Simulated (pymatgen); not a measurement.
# Indexing a cubic powder pattern

A cubic substance gives the powder pattern below with Cu Kα₁ radiation (1.5406 Å). The first six lines stand at 2θ = 21.68°, 30.86°, 38.03°, 44.20°, 49.75° and 54.87°. What is the lattice, and how long is the edge of its cell?

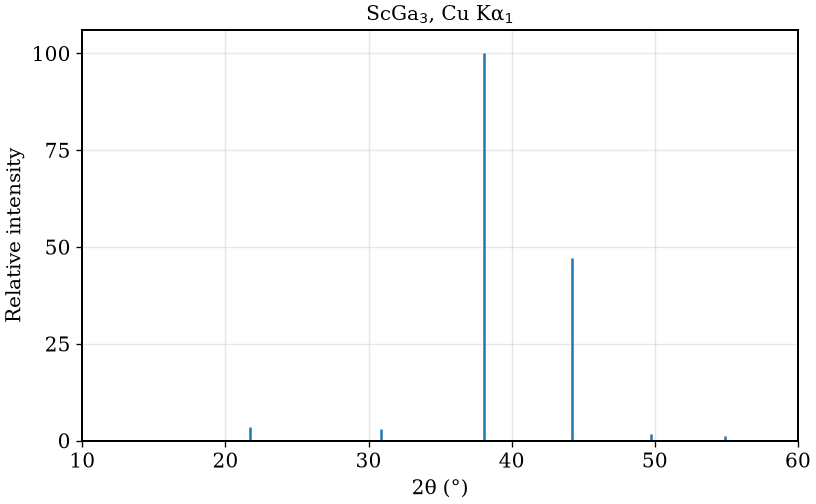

## Solution

For a cubic cell sin² θ = λ²(h² + k² + l²)/(4a²), so the values of sin² θ stand to each other as sums of three squares. Divided by the first they are whole numbers already:

| 2θ (°) | sin² θ | ratio to the first | whole number | hkl | a (Å) |
| --- | --- | --- | --- | --- | --- |
| 21.68 | 0.03537 | 1.000 | 1 | 100 | 4.096 |
| 30.86 | 0.07079 | 2.001 | 2 | 110 | 4.094 |
| 38.03 | 0.10616 | 3.001 | 3 | 111 | 4.095 |
| 44.20 | 0.14154 | 4.002 | 4 | 200 | 4.095 |
| 49.75 | 0.17694 | 5.003 | 5 | 210 | 4.095 |
| 54.87 | 0.21228 | 6.002 | 6 | 211 | 4.095 |

The sums are 1, 2, 3, 4, 5, 6. Lines such as (100), which mixes even and odd indices and has an odd sum, rule out both face and body centring, so the lattice is primitive. Each line then gives a = λ√(h² + k² + l²)/(2 sin θ); the mean is 4.095 Å. The pattern is a simulation for ScGa₃, whose cell in it measures 4.095 Å. Lines under 1 % of the strongest are left out.

Cost of the run (pymatgen, X-ray powder pattern, ScGa3): 1.2 s of wall time on 1 thread of Arm Neoverse V2, shared host.
